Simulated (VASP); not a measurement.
## ZrGeSe: pressure against volume scale, fitted and tested on a withheld row

The database entry behind the starting cell differs from later determinations by our own check (about 0.4 % short), so it need not match the best structure at ambient conditions.

System: ZrGeSe, 2 Zr, 2 Ge and 2 Se in the cell, space group P4/nmm. From the study “A VASP study of ZrGeSe (PBEsol): structure first, properties next”.

Method: PBEsol; plane waves and PAW (Zr_sv, Ge_d, Se) (VASP 6.6.1). Settings shared by all rows: PAW datasets (Zr_sv, Ge_d, Se), PAW release PBE 64, 5×5×3 k-mesh, ENCUT 410 eV, ISMEAR 0, SIGMA 0.05 eV. The k-sampling is coarse for a metal, so the Fermi level, pressures and the shape of the cell carry errors. Modes at Γ alone can't show that the crystal is stable at other wave vectors. No search among competing phases was made, and a listed structure need not be the one stable at ambient conditions. All values are for a static lattice at zero temperature.

Results; the value marked ? is withheld:

| volume scale | pressure (GPa) |
| --- | --- |
| 0.94 | 8.44 |
| 0.96 | 5.38 |
| 0.98 | 2.58 |
| 1 | 0.02 |
| 1.02 | ? |
| 1.04 | -4.33 |
| 1.06 | -6.18 |

Q: Fit the rows given and predict the pressure at volume scale = 1.02.

**Law.** The bulk modulus is B = −dP/d ln V, and it changes with volume, so the pressure is fitted as a parabola in u = ln(V/1). In symbols, P = c0 + c1 u + c2 u², with pressure in GPa.

**Fit.** Least squares on 6 rows gives c0 = 0.031783, c1 = -120.854 and c2 = 244.388.

| volume scale | u | computed | fit | computed − fit |
| --- | --- | --- | --- | --- |
| 0.94 | -0.061875 | 8.44 | 8.445 | -0.005 |
| 0.96 | -0.040822 | 5.38 | 5.373 | 0.007 |
| 0.98 | -0.020203 | 2.58 | 2.573 | 0.007 |
| 1 | 0 | 0.02 | 0.032 | -0.012 |
| 1.04 | 0.039221 | -4.33 | -4.332 | 0.002 |
| 1.06 | 0.058269 | -6.18 | -6.180 | 0.000 |

At V = 1, where u = 0, the slope gives B = −dP/d ln V = 121 GPa. The fit crosses zero pressure at u = 2.6e-4, V = 1.

Shape and fractional positions are held, so this modulus can lie above that of a cell free to relax.

**Prediction.** At volume scale = 1.02, u = 0.019803, so the law predicts -2.266 GPa. The computed value is -2.28 GPa, 0.014 below the prediction (0.6 % of it). The row lies between fitted rows, so this is an interpolation. The miss is 2.1 times the rms residual of the fit, 0.007.

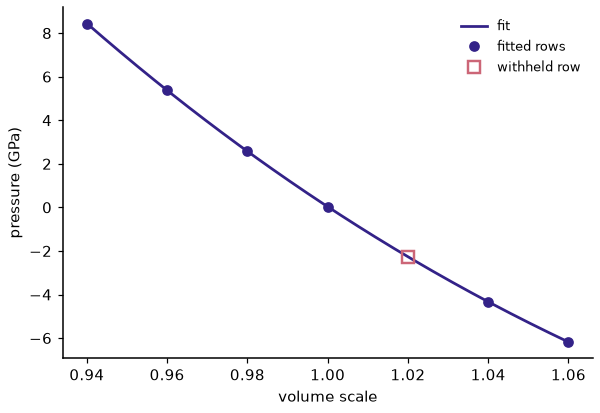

The rows, the fitted law and the withheld row.

Wall times in the study that this comes from, which may hold more runs than are used here (VASP, SCF, PBEsol, ZrGeSe, 6 atoms, k-mesh 5×5×3, cutoff 410 eV): 7 runs, 6.6 to 8.4 s each, on 4 MPI ranks of Intel Xeon 6975P-C (Granite Rapids), shared host.

[Hosts, paths, dates, database ids (printed as entryN), source tags and the programs' standing remarks are cut or masked in the printed files.]

[A measured line is paired with the nearest computed mode of its activity, which favours agreement.]

[In band tables of VASP the shares of atoms and orbitals are scaled to a sum of 1 inside the atoms' spheres.]
